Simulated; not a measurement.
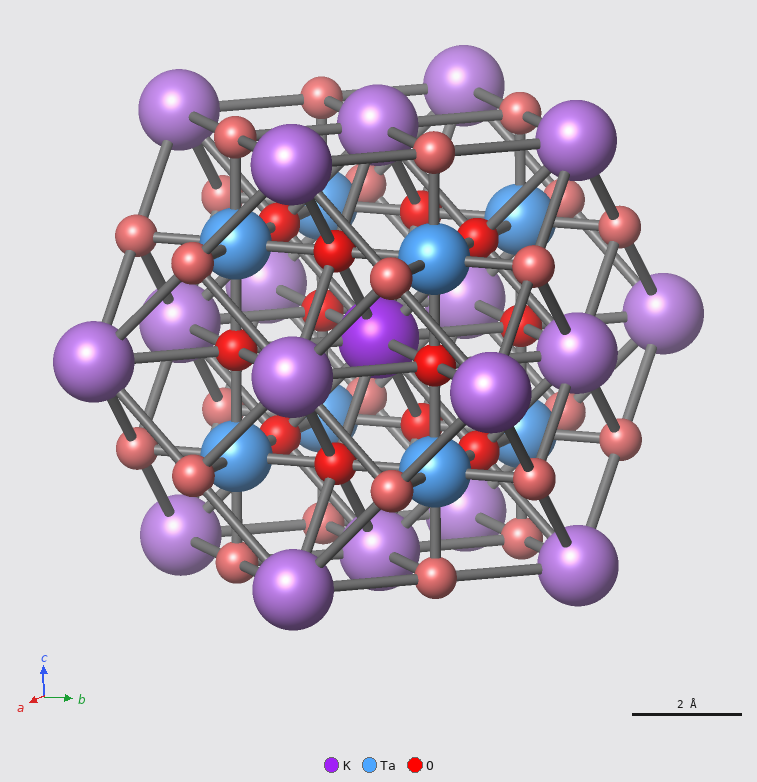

*The structure as given in the input (ball-and-stick view of the cell of the calculation, seen slightly off an axis; neighbours outside the cell are drawn fainter).*

Field-gradient calculation, with input and output: KTaO3

KTaO3 (5 atoms in the cell), computed with DFT, LDA, PAW with the program's default frozen-core files, scalar-relativistic, no spin polarisation.

The structure derives from an entry of the Crystallography Open Database. It belongs to a series of runs on one base structure; here: equal xy, yz and zx shear strains of +1 %, PAW files.

**The input**
```yaml
crystal:
  lattice:
    - [3.9883, 0.0199415, 0.0199415]
    - [0.0199415, 3.9883, 0.0199415]
    - [0.0199415, 0.0199415, 3.9883]
  atoms:
    - { symbol: K, position: [0.5, 0.5, 0.5] }
    - { symbol: Ta, position: [0.0, 0.0, 0.0] }
    - { symbol: O, position: [0.5, 0.0, 0.0] }
    - { symbol: O, position: [0.0, 0.5, 0.0] }
    - { symbol: O, position: [0.0, 0.0, 0.5] }
kpoints:
  mp_grid: { grid: [5, 5, 5] }
scf:
  occupations: { method: fermi_dirac, width: 0.01 }
hamiltonian:
  xc: lda
  pseudopotentials: { kind: paw }
output:
  forces: true
  stress: true
  eigenvalues: true
  efg: { contact_densities: true }
  write_density: true
  write_potential: true
  elf: true
  volumetric_format: npy
```

Launched with:
```bash
dft run input.yaml --threads 2 --pin off --max-ram 8192MiB --backend cpu --events-out ev --progress --plain --runs-dir out
```

**Log**
```
Ta: output.efg is read without spin–orbit coupling, which moves field gradients at and beside such atoms by some per cent and up to a factor of two; PAW files take it under magnetization.noncollinear and magnetization.spin_orbit
Engine: dft, aarch64-unknown-linux-gnu
Pseudopotentials: kind: paw
Pseudopotential: K, paw, valence charge 9, recommended cutoff 420 eV (normal), K.paw
Pseudopotential: Ta, paw, valence charge 13, recommended cutoff 420 eV (normal), Ta.paw
Pseudopotential: O, paw, valence charge 6, recommended cutoff 420 eV (normal), O.paw
Functional definition: SPW92
  exchange = slater_x
  correlation = pw_c
Crystal: 5 atoms, lattice volume = 63.435 Å³
Basis set: ecut = 420 eV, 1249 PW (Γ)
Bands: 25, of which v1, the nominal top of the filled ones, is band 20 counted from 1 (19 counted from 0)
Symmetry: 12 space group operations
Space group: R-3m (ITA 166), of the structure as read, at distance tolerance 4.0e-5 Å
k-points: 19 of 125
Non-local potential: K, projectors of the file, l = 0: 3, l = 1: 2, l = 2: 2
Non-local potential: Ta, projectors of the file, l = 0: 3, l = 1: 2, l = 2: 2, l = 3: 1
Non-local potential: O, projectors of the file, l = 0: 2, l = 1: 2, l = 2: 1
PAW form: soft (Blöchl's): semilocal exchange-correlation on the pseudo side does not see the compensation charge
PAW frozen core: K, regenerated for the run's functional, and the local potential with it (the file was generated under x = pbe(κ = 0.804, μ = 0.2195149727645171), c = pbe(β = 0.06672455060314922))
PAW frozen core: Ta, regenerated for the run's functional, and the local potential with it (the file was generated under x = pbe(κ = 0.804, μ = 0.2195149727645171), c = pbe(β = 0.06672455060314922))
PAW frozen core: O, regenerated for the run's functional, and the local potential with it (the file was generated under x = pbe(κ = 0.804, μ = 0.2195149727645171), c = pbe(β = 0.06672455060314922))
PAW one-centre angular grid: K, 110 points (default); XC on 64 Gauss nodes
PAW one-centre angular grid: Ta, 590 points (default); XC on 64 Gauss nodes
PAW one-centre angular grid: O, 110 points (default); XC on 64 Gauss nodes
Initial density: superposition of atomic densities (neutral atoms: chi_scale 0, normalization atom), corrected by the library's trained network
Initial wavefunctions: pseudopotential atomic-orbital guess
Functional: x = slater, c = lda
SCF iter   1: F=—  HF=-12851.037326 eV  |F-HF|=—  |Δ(HF+E_count)|=         —  Δρ=1.97e-2  dr2=2.32e-1  ethr=1.77e-3  ⟨swp⟩=6.7  Hψ=2405  notcnv=0
preconditioner: auto → Resta (q_TF=auto, 2.526 Å⁻¹)  ε∞=4.9  [insulator: Δε(μ)=1.840 eV  Ē_g=12.904 eV  σ=0.010 eV  W_gap=1.00  n_scr=18 (ndim 8)  ℏωp=25.5 eV  f_vac=0.012  D(μ)=0.00/eV (n_scr^D=0)  ε∞_Penn≈4.9]
SCF iter   2: F=—  HF=-12850.987450 eV  |F-HF|=—  |Δ(HF+E_count)|=   4.99e-2  Δρ=6.84e-3  dr2=1.57e-2  ethr=5.81e-4  ⟨swp⟩=2.1  Hψ=869  notcnv=0  defer=19
SCF iter   3: F=—  HF=-12850.983426 eV  |F-HF|=—  |Δ(HF+E_count)|=   4.02e-3  Δρ=2.55e-3  dr2=2.34e-3  ethr=3.91e-5  ⟨swp⟩=2.0  Hψ=808  notcnv=0  defer=19
SCF iter   4: F=—  HF=-12850.982766 eV  |F-HF|=—  |Δ(HF+E_count)|=   6.59e-4  Δρ=3.31e-4  dr2=5.12e-5  ethr=5.85e-6  ⟨swp⟩=2.0  Hψ=759  notcnv=0  defer=19
SCF iter   5: F=—  HF=-12850.982772 eV  |F-HF|=—  |Δ(HF+E_count)|=   6.08e-6  Δρ=5.03e-5  dr2=2.39e-6  ethr=1.28e-7  ⟨swp⟩=1.8  Hψ=604  notcnv=0  defer=19
SCF iter   6: F=—  HF=-12850.982773 eV  |F-HF|=—  |Δ(HF+E_count)|=   1.69e-7  Δρ=1.47e-5  dr2=2.01e-7  ethr=5.99e-9  ⟨swp⟩=2.6  Hψ=728  notcnv=0  defer=19
SCF iter   7: F=-12850.982773 eV  HF=-12850.982773 eV  |F-HF|=3.73e-10  |Δ(HF+E_count)|=   1.16e-8  Δρ=2.60e-6  dr2=3.68e-9  ethr=2.50e-10  ⟨swp⟩=12.8  Hψ=3204  notcnv=0
SCF 1 converged in 7 iterations: F = -12850.982773 eV  dr2 = 3.68e-9
  greatest PAW one-centre occupation: 1.000 electrons in one spin orbital (limit 2), on the Ta atom at site 1 (counted from 0), in its partial waves of l = 0
SCF converged after 7 iterations
Free energy (F): -12850.982773 eV
Harris-Foulkes:  -12850.982773 eV  (|F-HF|=3.73e-10)
Internal energy: -12850.982773 eV  (E = F + TS)
E sigma→0 (E₀):  -12850.982773 eV
Fermi energy:    9.376170 eV
--- Per-component energies (eV) ---
  E_band       = -263.848629
  E_kinetic    = 1140.528334
  E_local      = -2227.673751  (includes V_loc(G=0)·N_el)
  E_nonlocal   = 184.664360
  E_hartree    = 772.472550
  E_xc         = -567.299702
  E_vxc        = -647.285917  (∫ρ·V_xc dr)
  E_paw        = -9333.066552  (= ΣΔE_a)
  E_vpaw       = -259.034808  (= ΣTr[D̂ρ^β])
  E_aug_tail   = 0.007517  (compensation charges beyond the density's cutoff)
  E_ewald      = -2821.422696
  E_core_change = 0.807167  (= ΣΔE_core)
  E_smearing   = -0.000000  (= −TS)
  E_closure    = 0.000000  (closes the sum)
  Σ components = -12850.982773   (vs F -12850.982773, Δ=0.00e0)
--- Forces (eV/Å), atoms counted from 1 ---
  atom   1  K     -0.00000000     0.00000000    -0.00000000
  atom   2  Ta    -0.00000000     0.00000000     0.00000000
  atom   3  O     -0.00000000    -0.00000000     0.00000000
  atom   4  O     -0.00000000    -0.00000000     0.00000000
  atom   5  O      0.00000000    -0.00000000     0.00000000
  max |Σ_I F_I| component: 1.68e-29 eV/Å
--- Stress (GPa, compression-positive) ---
       -5.622146      -0.992324      -0.992324
       -0.992324      -5.622146      -0.992324
       -0.992324      -0.992324      -5.622146
  P = ⅓ Tr σ = -5.6221 GPa (-56.221 kbar)
--- PAW observables at the nuclei: V_zz in 10²¹ V/m², potentials from the cell's mean, atoms counted from 1 ---
  atom   1  K  V_zz =    +0.178792   η = 0.0000   by run symmetry: allowed
            electrostatic potential = -2072.028769 V   contact ρ = 34516.722447 e/Å³
  atom   2  Ta V_zz =    -2.629666   η = 0.0000   by run symmetry: allowed
            electrostatic potential = -14487.420485 V   contact ρ = 8123736.594160 e/Å³
  atom   3  O  V_zz =    +1.823103   η = 0.0595   by run symmetry: allowed
            electrostatic potential = -626.007966 V   contact ρ = 2124.452678 e/Å³
  atom   4  O  V_zz =    +1.823103   η = 0.0595   by run symmetry: allowed
            electrostatic potential = -626.007966 V   contact ρ = 2124.452678 e/Å³
  atom   5  O  V_zz =    +1.823103   η = 0.0595   by run symmetry: allowed
            electrostatic potential = -626.007966 V   contact ρ = 2124.452678 e/Å³
--- Band table (eV; the first three rows and the last of 19) ---
  k-point 0: bands = ["-59.0218", "-25.5625", "-25.5625", "-25.5522", "-18.5079", "-8.8539", "-8.1206", "-8.1206", "-2.2775", "-2.2775", "-2.2555", "5.9405", "5.9918", "5.9918", "7.3085", "7.3085", "7.3730", "7.7425", "7.8061", "7.8061", "10.4512", "10.4512", "10.4938", "14.7758", "15.2036"]
  k-point 1: bands = ["-59.0216", "-25.5901", "-25.5612", "-25.5537", "-18.4973", "-8.7697", "-8.1119", "-7.8882", "-2.2637", "-2.2493", "-2.2131", "5.0085", "5.9093", "5.9410", "6.7671", "6.7877", "6.9361", "7.1555", "7.6126", "7.6824", "10.5203", "11.5457", "11.5704", "15.2231", "15.3971"]
  k-point 2: bands = ["-59.0214", "-25.6383", "-25.5591", "-25.5520", "-18.4801", "-8.7516", "-8.0977", "-7.3045", "-2.2413", "-2.2237", "-2.1228", "3.2417", "5.8239", "5.8431", "6.1324", "6.1602", "6.3053", "6.8903", "7.5266", "7.6032", "10.6139", "13.0860", "13.1014", "15.2429", "16.5245"]
  k-point 18: bands = ["-59.0208", "-25.6326", "-25.6324", "-25.6247", "-18.4492", "-7.3843", "-7.2827", "-7.2602", "-2.5047", "-2.4921", "-2.4167", "3.1836", "3.2954", "3.2970", "4.4391", "4.5625", "4.6136", "8.1808", "8.1855", "8.2881", "14.3201", "14.4093", "14.4589", "17.5306", "17.5448"]
```

**File rho_z.tsv**
```
# z_ang	rho[e/angstrom^3]
# format = dft-planar-average/11
# lattice	3.988300000	0.019941500	0.019941500
# lattice	0.019941500	3.988300000	0.019941500
# lattice	0.019941500	0.019941500	3.988300000
# sites	5
# site	19	2.014091500	2.014091500	2.014091500
# site	73	0.000000000	0.000000000	0.000000000
# site	8	1.994150000	0.009970750	0.009970750
# site	8	0.009970750	1.994150000	0.009970750
# site	8	0.009970750	0.009970750	1.994150000
0.000000	1.435270e0
0.147719	1.354516e0
0.295437	1.127619e0
0.443156	8.200785e-1
0.590874	5.337363e-1
0.738593	3.319276e-1
0.886311	2.218590e-1
1.034030	1.897165e-1
1.181748	2.181599e-1
1.329467	3.017831e-1
1.477185	4.400908e-1
1.624904	6.144059e-1
1.772622	7.742917e-1
1.920341	8.667907e-1
2.068059	8.667907e-1
2.215778	7.742917e-1
2.363496	6.144059e-1
2.511215	4.400908e-1
2.658933	3.017831e-1
2.806652	2.181599e-1
2.954370	1.897165e-1
3.102089	2.218590e-1
3.249807	3.319276e-1
3.397526	5.337363e-1
3.545244	8.200785e-1
3.692963	1.127619e0
3.840681	1.354516e0
```

**File v_z.tsv**
```
# z_ang	v_es[eV]	v_tot[eV]
# format = dft-planar-average/11
# xc	lda
# density_cutoff_ev	1680
# datasets	K=:simpson_from_first_knot:soft:shift=-888019	Ta=:simpson_from_first_knot:soft:shift=-2157381	O=:simpson_from_first_knot:soft:shift=-566719
# lattice	3.988300000	0.019941500	0.019941500
# lattice	0.019941500	3.988300000	0.019941500
# lattice	0.019941500	0.019941500	3.988300000
# sites	5
# site	19	2.014091500	2.014091500	2.014091500
# site	73	0.000000000	0.000000000	0.000000000
# site	8	1.994150000	0.009970750	0.009970750
# site	8	0.009970750	1.994150000	0.009970750
# site	8	0.009970750	0.009970750	1.994150000
0.000000	-5.682883e0	-2.062059e1
0.147719	-4.763263e0	-1.946589e1
0.295437	-2.228324e0	-1.623860e1
0.443156	1.180212e0	-1.175247e1
0.590874	4.952277e0	-6.702354e0
0.738593	7.854053e0	-2.600103e0
0.886311	9.430645e0	-1.600695e-1
1.034030	1.031880e1	1.111365e0
1.181748	1.038462e1	1.087291e0
1.329467	9.461795e0	-2.906485e-1
1.477185	7.568625e0	-2.849433e0
1.624904	5.546112e0	-5.565415e0
1.772622	3.895577e0	-7.773752e0
1.920341	2.945385e0	-9.032997e0
2.068059	2.945385e0	-9.032997e0
2.215778	3.895577e0	-7.773752e0
2.363496	5.546112e0	-5.565415e0
2.511215	7.568625e0	-2.849433e0
2.658933	9.461795e0	-2.906485e-1
2.806652	1.038462e1	1.087291e0
2.954370	1.031880e1	1.111365e0
3.102089	9.430645e0	-1.600695e-1
3.249807	7.854053e0	-2.600103e0
3.397526	4.952277e0	-6.702354e0
3.545244	1.180212e0	-1.175247e1
3.692963	-2.228324e0	-1.623860e1
3.840681	-4.763263e0	-1.946589e1
```

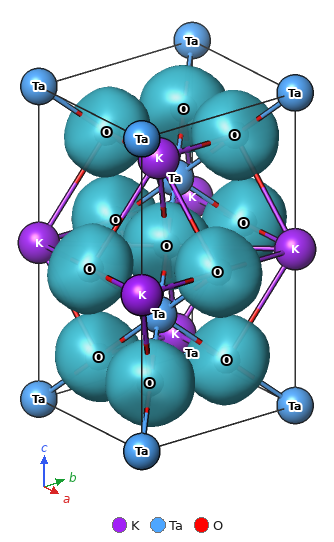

*Isosurface of the ELF at 0.6 (cyan), seen slightly off an axis. Core shells and regions of very low density are left out. Sticks mark near contacts. The outline is the cell set on symmetry axes.*

Along the contacts the grid gives the following. Ta–O (1.99 Å): the ELF peaks at about 0.80 in the valence shell of O, 0.6 Å from its nucleus, and drops to about 0.20 between the two atoms. K–O (2.81 Å): the ELF is about 0.05 at the midpoint (a largely ionic contact). Core electrons are frozen (PAW), so the fields are smoothed inside the atomic spheres.

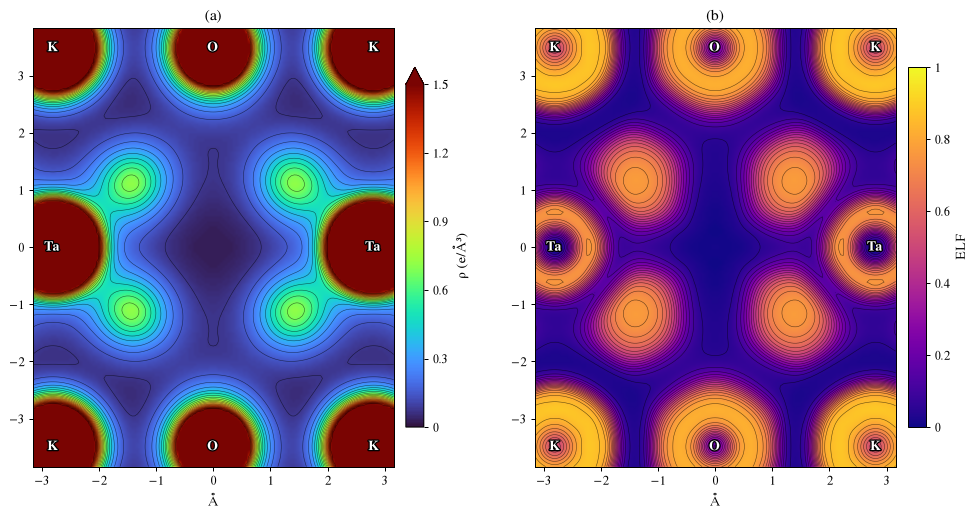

*(a) valence electron density; (b) electron localisation function on the (100) plane of the conventional cell.*

K–O (2.81 Å): ρ is about 0.11 e/Å³ halfway; the ELF is about 0.05 at the midpoint (a largely ionic contact). Away from the nuclei the density in this plane falls to 0.02 e/Å³ at its lowest. The strong features right at K and Ta lie inside the PAW spheres (semicore, d or f shells) and say nothing about bonding.

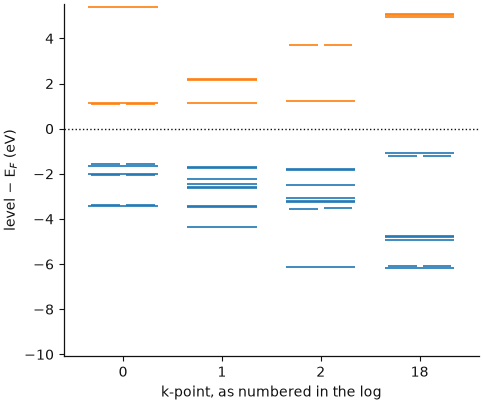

*Kohn–Sham levels near the Fermi level (dotted) at the few k-points that the log prints; levels within 0.02 eV of each other stand side by side.*

Among these points the highest filled and lowest empty levels are 2.16 eV apart, which is the gap on the mesh.

**Key numbers**

```json
{"quantity": "outcome", "value": "converged"}
{"quantity": "space group (tolerance 0.01 Å)", "value": "R-3m (166)"}
{"quantity": "electrons treated", "value": "40"}
{"quantity": "free energy", "value": "−12850.9828 eV"}
{"quantity": "Fermi energy", "value": "9.376 eV"}
{"quantity": "gap on the k-point mesh", "value": "2.16 eV"}
{"quantity": "pressure", "value": "−5.62 GPa"}
{"quantity": "field gradient V_zz (10²¹ V/m²)", "value": "K 0.18, Ta −2.63, O 1.82, O 1.82, O 1.82"}
{"quantity": "largest force (length of the vector)", "value": "under 0.001 eV/Å"}
{"quantity": "hardware", "value": "2 threads of Arm Neoverse V1, 112 GiB of memory available, shared host"}
{"quantity": "wall time", "value": "3.1 s (CPU time 5.2 s)"}
{"quantity": "peak memory", "value": "0.41 GiB"}
```

**Notes**

Warnings of the run: the field gradients leave out spin–orbit coupling. Spin–orbit coupling is left out, which matters for Ta. The cell is under a tension of 5.6 GPa at this level, so it is not at its equilibrium volume.
